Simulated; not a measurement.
# SrAl2S4 (Cccm): Al_Sr, q = +1, part 2 of 2

Aim: the structure, spin and electronic states of Al_Sr in SrAl2S4 (Cccm) with charge +1. The model is a cell of 56 host atoms with 1 Sr taken out and 1 Al put in.

Plane-wave PAW DFT, PBEsol; relaxation and single points of a defect supercell at fixed charge in a uniform background.

So far: The starting structure; Relaxation, PBEsol.

## 3. Single point

Level of this step: plane-wave PAW DFT, PBEsol; single point of a charged defect supercell on the structure relaxed with PBEsol.

Defect states can disperse in a cell of this size, so the energy is taken again at a 2×2×2 shifted mesh, on the relaxed structure. This run also reports how far each state near the gap is spread.

The sampling is now a 2×2×2 shifted mesh.

The input, qp1.point/input.yaml:

```yaml
crystal:
  checkpoint: "../qp1.relax.run"
  host: checkpoint
total_charge: 1
basis:
  ecutwfc: 420
  xc_grid: 2
hamiltonian:
  xc: pbesol
kpoints:
  mp_grid: { grid: [2, 2, 2], shift: [0.5, 0.5, 0.5] }
scf:
  occupations: { method: fermi_dirac, width: 0.01 }
  max_iter: 80
output:
  forces: true
  eigenvalues: true
  charged_corrections:
    epsilon: [5.15, 4.65, 4.64]
    static_epsilon: [9.32, 8.46, 7.92]
    defect_position: [0.875, 0.375, 0.125]
  eigenstates: { localisation: true }
  populations: true
  band_densities: [{ bands: [v1, v1] }, { bands: [c1, c1] }]
  write_density: true
  write_potential: true
  volumetric_format: npy
  elf: true
checkpoint:
  read: "../qp1.relax.run"
  write: "../qp1.point.run"
  compress: false
  write_wavefunctions: false
  write_every: 100000
```

Launch:

```console
dft run input.yaml --threads 4 --pin off --max-ram 7536MiB --backend cpu --events-out ev --progress --plain --runs-dir out
```

Numbers of over 12 decimals in the logs are rounded to 6 here.

Log:

```text
[...]
crystal.checkpoint: the structure is that of <dir>, a `relax` run, at its step 12: its result, under pbesol at a charge of 1 e; 56 atoms read, 0 with a starting moment; crystal.structure_sha256 for this input is
[...]
Crystal: 56 atoms, lattice volume = 1277.713 Å³
Basis set: ecut = 420 eV, 24919 PW (Γ), exchange–correlation on 200×162×160 points (8 copies of the dense FFT grid, shifted against one another)
Bands: 212, of which v1, the nominal top of the filled ones, is band 156 counted from 1 (155 counted from 0)
Symmetry: 1 space group operations
[...]
k-points: 4 of 8 (time reversal used)
[...]
Stability of the state it starts from, as read at its close in the unpolarized treatment: not read negative (Ritz values of 1 − χ₀K, real part plus size of imaginary part, from 1.1 to 1.4, by its mixing steps under no symmetry)
[...]
iter 1 solved again at ethr=6.24e-7 eV; its pass at ethr=3.10e-3 eV (dr2=1.95e-3 eV) is discarded
[...]
SCF iter   6: F=-61762.837717 eV  HF=-61762.837717 eV  |F-HF|=2.85e-8  |Δ(HF+E_count)|=   2.32e-7  Δρ=6.55e-7  dr2=1.30e-8  ethr=3.21e-11  ⟨swp⟩=14.0  Hψ=6497  notcnv=0
SCF 1 converged in 6 iterations: F = -61762.837717 eV  dr2 = 1.30e-8
[...]
SCF converged after 6 iterations
Free energy (F): -61762.837717 eV
[...]
Internal energy: -61762.837717 eV  (E = F + TS)
E sigma→0 (E₀):  -61762.837717 eV
Fermi energy:    5.436987 eV
[...]
--- Forces (eV/Å), atoms counted from 1 ---
  atom   1  Sr     0.01201239     0.01263621    -0.00084169
  atom   2  Sr     0.00576707    -0.01040796    -0.00582616
  atom   3  Al    -0.00442971    -0.00008400     0.00186736
  [... 11 atoms left out ...]
  atom  15  Al    -0.00168560    -0.00015119     0.00461412
  [... 11 atoms left out ...]
  atom  27  S      0.01346878     0.00502664     0.00776673
  [... 3 atoms left out ...]
  atom  31  S     -0.03540973    -0.00149955    -0.01348039
  [... 3 atoms left out ...]
  atom  35  S      0.02896256    -0.00846458    -0.00704100
  [... 2 atoms left out ...]
  atom  38  S     -0.01903224    -0.00448025     0.01667289
  [... 4 atoms left out ...]
  atom  43  S     -0.02589487    -0.00080345    -0.00059797
  atom  44  S     -0.01026580     0.00207353     0.01682360
  atom  45  S      0.01811755     0.00285762     0.01217230
  [... 1 atom left out ...]
  atom  47  S      0.00269309    -0.00144502     0.00677992
  [... 9 atoms left out ...]
  max |Σ_I F_I| component: 1.44e-5 eV/Å
[...]
F Makov-Payne    = n/a  (the rows are of the electrons' constant alone; dft place-levels tells what screens the charge)
[...]
--- Band table (eV) ---
[...]
[... further k-points left out ...]
--- Löwdin populations: 56 sites ---
  site symbol       q [e]
     0     Sr      8.3188
     1     Sr      8.3148
     2     Al      2.3004
  [... 11 atoms left out ...]
    14     Al      2.4294
  [... 11 atoms left out ...]
    26      S      6.3073
  [... 3 atoms left out ...]
    30      S      6.5051
  [... 3 atoms left out ...]
    34      S      6.3059
  [... 2 atoms left out ...]
    37      S      6.5071
  [... 4 atoms left out ...]
    42      S      6.4994
    43      S      6.3751
    44      S      6.4993
  [... 1 atom left out ...]
    46      S      6.3743
  [... 9 atoms left out ...]
  spilling = 0.012199 (of n_electrons = 312.000000)
--- Band densities, each state counted as filled ---
  window                                       electrons  max residual (eV)  cut levels
  bands: [v1, v1]                               2.000000             3.3e-9           0
  bands: [c1, c1]                               2.000000             1.4e-4           0
```

Run time: 80 s. Hardware: 4 threads of Arm Neoverse V1, shared host; peak memory 4.7 GiB.

In the SCF lines HF is the Harris–Foulkes energy and dr2 the Hartree energy of the density residual, in eV; the loop may stop once dr2 is under the threshold and the program's other checks hold. Hψ counts applications of the Hamiltonian.

Under PBEsol at a 2×2×2 shifted mesh the largest force component on this structure is 0.05 eV/Å.

From eigenstates.tsv, first k-point; energies on the run's zero. The participation number counts the atoms that a state is spread over, of 56; bands count from 0.

```tsv
spin	band	energy (eV)	occupation	participation	largest share on	share
both	150	3.980	2.00	30.6	S42	0.07
both	151	4.038	2.00	20.6	S45	0.10
both	152	4.181	2.00	28.9	S43	0.09
both	153	4.212	2.00	31.6	S45	0.07
both	154	4.264	2.00	15.1	S43	0.13
both	155	4.391	2.00	17.8	S45	0.11
both	156	6.465	0.00	5.2	Al3	0.40
both	157	7.853	0.00	16.7	Al3	0.12
both	158	8.218	0.00	40.2	Al22	0.05
both	159	8.252	0.00	36.6	Al16	0.07
both	160	8.336	0.00	37.5	Al20	0.06
```

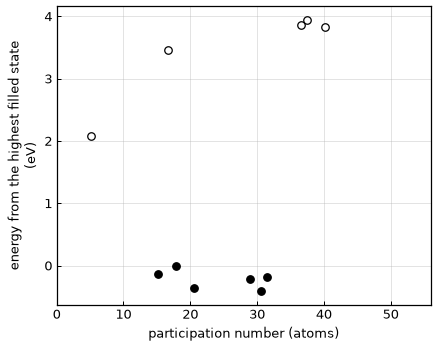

States next to the filling edge at the first k-point: energy against spread. Filled marks are occupied, open marks empty.

Under PBEsol at the first k-point of a 2×2×2 shifted mesh, the highest filled state is spread over 18 of 56 atoms, and the lowest empty one, 2.07 eV above it, is spread over 5 of 56 atoms.

Löwdin populations of the atoms near the centre, and their excess over far atoms of the same element, which can also hold differences between inequivalent host sites (the log counts sites from 0):

```tsv
atom	distance from the centre (Å)	electrons	excess
Al3	1.32	2.300	-0.144
S35	2.53	6.306	-0.248
S27	2.55	6.307	-0.247
S38	3.05	6.507	-0.047
S31	3.06	6.505	-0.049
S45	3.08	6.499	-0.055
S43	3.09	6.499	-0.055
S44	3.29	6.375	-0.179
```

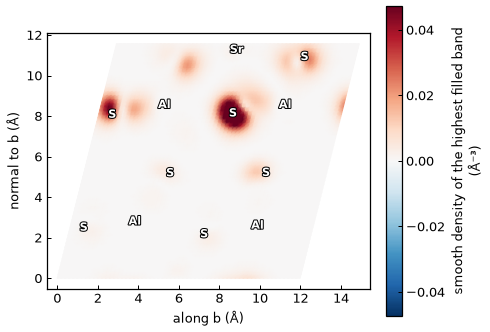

Smooth density of the highest filled band in the bc plane at fractional x = 0.875, through the centre, with atoms of Sr and Al and S within 0.45 Å of it.

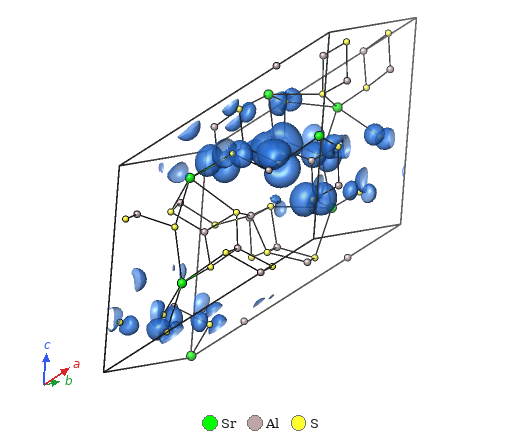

Surface of smooth density of the highest filled band = 0.0098 Å⁻³, which holds about 50 % of the integral of its size. Bonds to atoms that aren't drawn are left out.

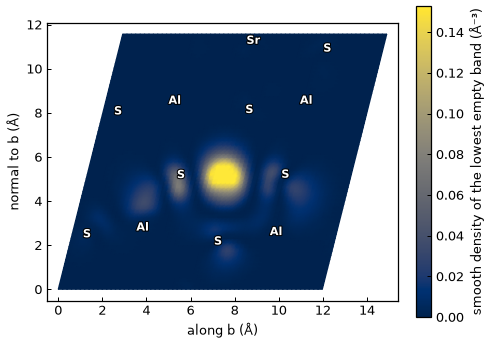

Smooth density of the lowest empty band in the bc plane at fractional x = 0.875, through the centre, with atoms of Sr and Al and S within 0.45 Å of it.

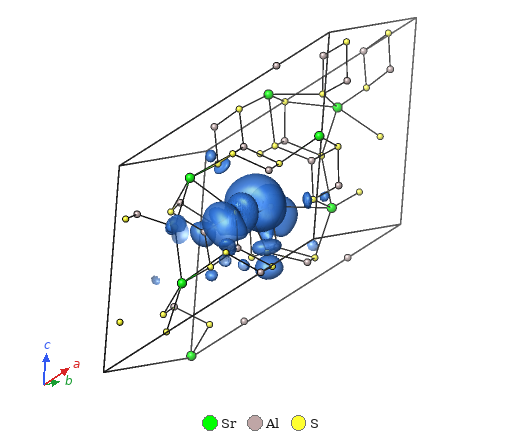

Surface of smooth density of the lowest empty band = 0.0078 Å⁻³, which holds about 70 % of the integral of its size. Bonds to atoms that aren't drawn are left out.

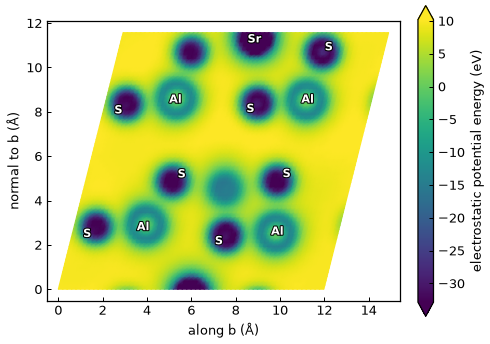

Electrostatic potential energy in the bc plane at fractional x = 0.875, through the centre, with atoms of Sr and Al and S within 0.45 Å of it. With pseudopotentials it is smooth inside the atoms' cores, unlike the true potential.

## 4. Outcome

* charge: +1
* total moment: none, the run has no spin polarisation
* energy gained in the first finished relaxation of this state as set up: 2.19 eV, from the randomly displaced start
* largest displacement from the ideal sites: 1.31 Å
* neighbours of Al3: S 2.30, S 2.30, S 2.39, S 2.40, Al 3.07, Al 3.07 Å
* move of Al3 off its site: 1.31 Å
* highest filled state at the first k-point: spread over 18 of 56 atoms
* lowest empty state at the first k-point: 2.07 eV above it, spread over 5 of 56 atoms

What this shows: At charge +1 the cell relaxes by 2.19 eV from its start (a figure that depends in part on that start) in its first finished relaxation; after the last one (PBEsol) atoms stand up to 1.31 Å from the ideal sites; at the first k-point the highest filled state is spread over 18 of 56 atoms and the lowest empty one lies 2.07 eV above it. The energy fell by 2.192 eV from the randomly displaced start; against the sites as typed, Al3 ends farthest off, by 1.31 Å, once the mean shift is taken out. Al3 ends 1.32 Å from where it was put, so the defect's name tells the start alone. Limits: PBEsol makes the gap too small and tends to spread out bound carriers.

[Logs are printed without paths, hosts, clocks, repeated set-up lines and the standing remarks that a program may print on its own settings, such as how far it seeks lower states.]

[Hosts, paths, dates, database ids (printed as entryN), source tags and the programs' standing remarks are cut or masked in the printed files.]

[A defect's name tells the site on which it was built; relaxed atoms can leave that site.]

[For some hosts the program warned that the k-mesh of the response run may be too coarse for force constants and the static dielectric constant; such warnings are not shown here.]
